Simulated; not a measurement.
Single-point calculation, with input and output: AlP (part 1 of 3)

The run: single-point calculation of AlP (slab, 32 atoms in the cell). Method and program: DFT PBE, scalar-relativistic, plane waves, PAW, spin-polarised.

The structure derives from a Materials Project entry. It belongs to a series of runs on one base structure; here: the slab alone at its places under the adsorbate. Figures and captions count atoms from 1; the log counts them from 0 in places.

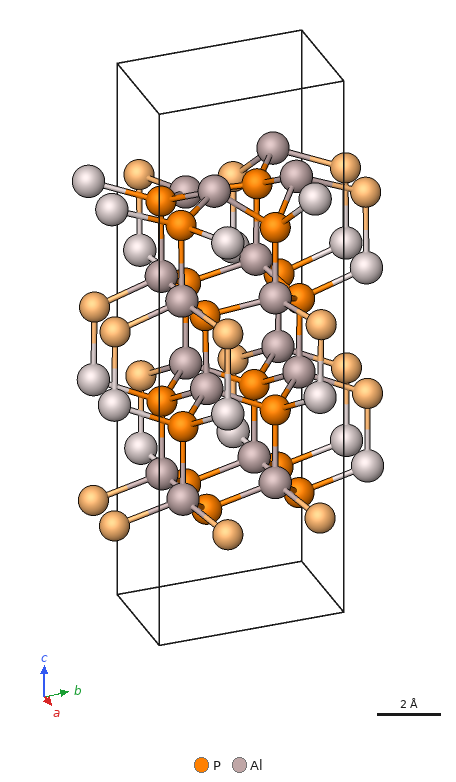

The input geometry (ball-and-stick view of the cell of the calculation, with the vacuum cut short, seen slightly off an axis; neighbours outside the cell are drawn fainter). An atom can appear more than once, as a periodic image. Near neighbours in the periodic cell (some may lie outside the picture): P has 3 Al at 2.37 Å; Al has 4 P at 2.30 to 2.62 Å; P has 4 Al at 2.30 to 2.62 Å; Al has 3 P at 2.33 to 2.42 Å.

Input file:
```yaml
crystal:
  lattice:
    - [7.72696558, 0.0, 0.0]
    - [-3.86348278, 6.69174848, 0.0]
    - [0.0, 0.0, 28.9457204221]
  atoms:
    - { symbol: P, position: [0.1666666665, 0.3333333335, 0.2936530816], spin: 0.29 }
    - { symbol: P, position: [0.1666666666, 0.833333334, 0.2936530816], spin: 0.24 }
    - { symbol: P, position: [0.6666666661, 0.3333333331, 0.2936530816], spin: 0.24 }
    - { symbol: P, position: [0.6666666661, 0.8333333335, 0.2936530816], spin: 0.24 }
    - { symbol: Al, position: [0.333333333, 0.1666666665, 0.321068384] }
    - { symbol: Al, position: [0.3333333331, 0.666666667, 0.321068384] }
    - { symbol: Al, position: [0.8333333326, 0.1666666661, 0.321068384] }
    - { symbol: Al, position: [0.8333333326, 0.6666666666, 0.321068384] }
    - { symbol: P, position: [0.333333333, 0.1666666665, 0.403193336] }
    - { symbol: P, position: [0.3333333331, 0.666666667, 0.403193336] }
    - { symbol: P, position: [0.8333333326, 0.1666666661, 0.403193336] }
    - { symbol: P, position: [0.8333333326, 0.6666666666, 0.403193336] }
    - { symbol: Al, position: [0.1666666665, 0.3333333335, 0.4306086385] }
    - { symbol: Al, position: [0.1666666666, 0.833333334, 0.4306086385] }
    - { symbol: Al, position: [0.6666666661, 0.3333333331, 0.4306086385] }
    - { symbol: Al, position: [0.6666666661, 0.8333333335, 0.4306086385] }
    - { symbol: P, position: [0.1666666665, 0.3333333335, 0.5211633307] }
    - { symbol: P, position: [0.1752029834, 0.8376014924, 0.5131986546] }
    - { symbol: P, position: [0.6623985077, 0.3247970162, 0.5131986546] }
    - { symbol: P, position: [0.6623985077, 0.8376014919, 0.5131986546] }
    - { symbol: Al, position: [0.3374182625, 0.1625817371, 0.545288664] }
    - { symbol: Al, position: [0.3374182625, 0.6748365259, 0.545288664] }
    - { symbol: Al, position: [0.8251634737, 0.1625817366, 0.545288664] }
    - { symbol: Al, position: [0.8333333326, 0.6666666666, 0.53050335] }
    - { symbol: P, position: [0.3402799836, 0.1597200159, 0.6307060093] }
    - { symbol: P, position: [0.3402799836, 0.6805599682, 0.6307060093] }
    - { symbol: P, position: [0.8194400314, 0.1597200155, 0.6307060093] }
    - { symbol: P, position: [0.8333333326, 0.6666666666, 0.6100735545] }
    - { symbol: Al, position: [0.1666666665, 0.3333333335, 0.6244473119] }
    - { symbol: Al, position: [0.1299580464, 0.8149790239, 0.6539427035] }
    - { symbol: Al, position: [0.6850209762, 0.3700419533, 0.6539427035] }
    - { symbol: Al, position: [0.6850209762, 0.8149790234, 0.6539427035] }
basis:
  ecutwfc: 420.0
  fft_grid_basis: typed
kpoints:
  mp_grid: { grid: [6, 6, 1] }
hamiltonian:
  xc: pbe
  pseudopotentials: { kind: paw }
scf:
  occupations: { method: gaussian, width: 0.05 }
output:
  forces: true
  eigenvalues: true
  populations: true
  write_density: true
  volumetric_format: npy
efield:
  axis: 3
  dipole_correction: true
  ramp_width: 0.04
magnetization:
  spin_polarized: true
```

Run as:
```bash
dft run input.yaml --threads 4 --pin off --max-ram 8847MiB --backend cpu --events-out ev --progress --plain --runs-dir out
```

The program's output:
```
Engine: dft, aarch64-unknown-linux-gnu
Pseudopotentials: kind: paw
Pseudopotential: P, paw, valence charge 5, recommended cutoff 420 eV (normal), P.paw
Pseudopotential: Al, paw, valence charge 3, recommended cutoff 420 eV (normal), Al.paw
Functional definition: PBE
  parameter kappa = 0.804
  parameter beta = 0.06672455060314922
  exchange = pbe_x(kappa = kappa, mu = beta*pi^2/3)
  correlation = pbe_c(beta = beta)
Crystal: 32 atoms, lattice volume = 1496.694 Å³
Basis set: ecut = 420 eV, 29179 PW (Γ), exchange–correlation on 108×108×400 points (8 copies of the dense FFT grid, shifted against one another)
Bands: 97, of which v1, the nominal top of the filled ones, is band 64 counted from 1 (63 counted from 0)
Symmetry: 6 space group operations
k-points: 7 of 36 (time reversal used)
Non-local potential: P, projectors of the file, l = 0: 2, l = 1: 2, l = 2: 2
Non-local potential: Al, projectors of the file, l = 0: 2, l = 1: 2, l = 2: 1
PAW form: soft (Blöchl's): semilocal exchange-correlation on the pseudo side does not see the compensation charge
PAW one-centre angular grid: P, 110 points (default); XC on 64 Gauss nodes
PAW one-centre angular grid: Al, 110 points (default); XC on 64 Gauss nodes
Initial density: superposition of atomic densities (neutral atoms: chi_scale 0, normalization atom)
Starting moments: Σ|m| = 1.01 μB on 4 of 32 sites
Initial wavefunctions: pseudopotential atomic-orbital guess
Functional: x = pbe(κ = 0.804, μ = 0.2195149727645171), c = pbe(β = 0.06672455060314922)
```

Time and hardware: the PBE single point behind this (32 atoms in its input) took 3.6 min (wall time) on 4 threads of Arm Neoverse V1, with a peak memory of 3.8 GiB. The host was shared with other jobs. The program was a development build.
